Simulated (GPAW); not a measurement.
# Local fields in the response of BAs

BAs, cubic, space group F4̄3m (No. 216), with a = 4.777 Å. The response was computed with LDA in GPAW, with local fields in the random-phase approximation (RPA), on a mesh of 18 × 18 × 18 k-points, with Lorentzian lines of 0.20 eV full width, widened afterwards by a Gaussian of 0.30 eV to dampen the ripples of the k-mesh.

An outer field makes the electrons answer unevenly within the cell, and that unevenness acts back on them. Leaving it out gives the dashed curve.

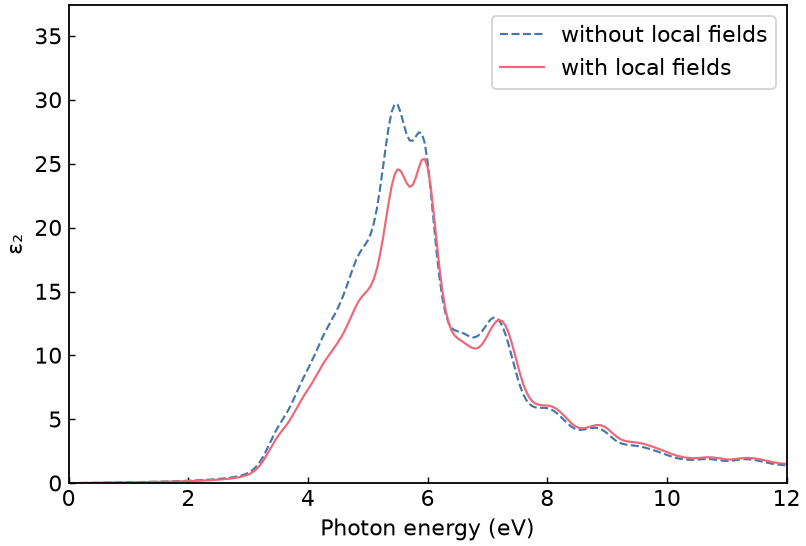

Local fields take the electrons' dielectric constant ε∞ from 10.11 to 9.16, a change of −9.3 %. Below 7.1 eV they shrink the area under ε₂ by 13 %; above it ε₂ grows, so strength moves to higher energies.

Weak waves in the curves can still stem from the k-mesh. The attraction between electron and hole is left out; it would move strength to lower energies. The smallest gap of all, 1.13 eV on the mesh, is indirect; the weak absorption that sets in there needs phonons and is missing here. LDA as a rule gives too small gaps, so direct absorption probably starts at a higher energy in the real crystal.

Measured cost of this study's runs, whether or not they are used above (GPAW, LDA, BAs, 2 atoms, cutoff 450 eV), all on 1 thread of Arm Neoverse V1, shared host:

| run | k-mesh | local-field cutoff | wall time |
| --- | --- | --- | --- |
| SCF | 8×8×8 | – | 4.2 s |
| states at fixed density | 18×18×18 | – | 56 s |
| dielectric function | 18×18×18 | 120 eV | 9.7 s |

Each time is that of one step. Some steps read the files of earlier runs, which need not all be listed here.
